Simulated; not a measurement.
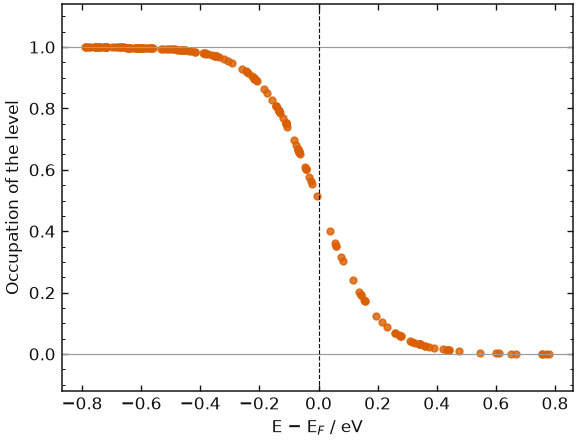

Occupations of the one-electron levels of the k mesh against their energy, from a run on InNi₃N, space group Pm-3m, 5 atoms in the cell, cell charge +3 e, with the program.

Which smearing scheme was used (Fermi-Dirac, Gaussian, Methfessel-Paxton or cold), and about what width?

Answer. Fermi-Dirac smearing with a width of 0.1 eV. The occupations stay between 0 and 1 and have long exponential tails; the slope at the Fermi level is 1/(4 × width).

Run time: the run behind this (5 atoms in its input) took 19 s of wall time on one thread of Arm Neoverse V2. The host was shared with other jobs. The program was a development build.
